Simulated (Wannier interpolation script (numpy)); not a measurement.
# How Ir turns charge current into spin current

Iridium (Ir) (space group Fm3̄m, No. 225), a = 3.831 Å. Bands with spin–orbit coupling from PBE in the unnamed code were turned into Wannier functions on 6 × 6 × 6 k-points and interpolated to 114 × 114 × 114 for the sum, with Fermi occupations at 100 K. The component σ^z_xy gives the flow along x of spin along z when the field points along y; the unit is (ħ/e) S/cm, and numbers given in ħ/2e are twice as large. In this cubic crystal one number holds for every such set of perpendicular axes, up to the sign.

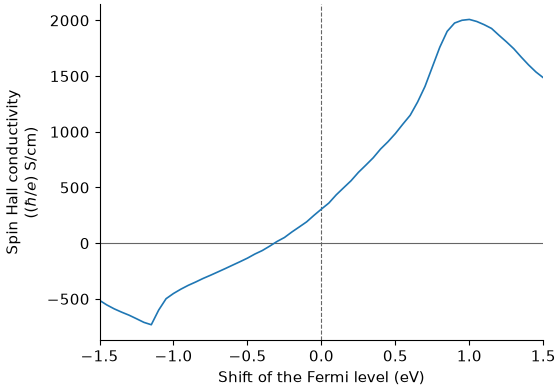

The spin Hall conductivity of the neutral crystal, at zero shift, is 306 (ħ/e) S/cm. It is sensitive to the filling: within 0.1 eV to either side it ranges from 191 to 434 (ħ/e) S/cm. The sign changes at about −0.30 eV. The curve lies farthest from zero at +1.00 eV, with 2010 (ħ/e) S/cm. Other potentials or Wannier functions can move such values by a tenth or more. Across the transition series the intrinsic value tends to be negative up to about half filling of the d shell and positive beyond. Ir, with 9 valence electrons, follows that rule. The shift moves the filling alone; the bands stay those of the pure crystal. Only the intrinsic part is computed, which comes from the bands of the perfect crystal; scattering at impurities adds to it in experiment.

The run (Wannier interpolation script, sums over meshes up to 114×114×114, PBE, spin-orbit, Ir, 1 atom, k-mesh 6×6×6, cutoff 420 eV) took 43 s on 2 threads of Arm Neoverse V1, shared host. The earlier runs whose files it reads are not counted.
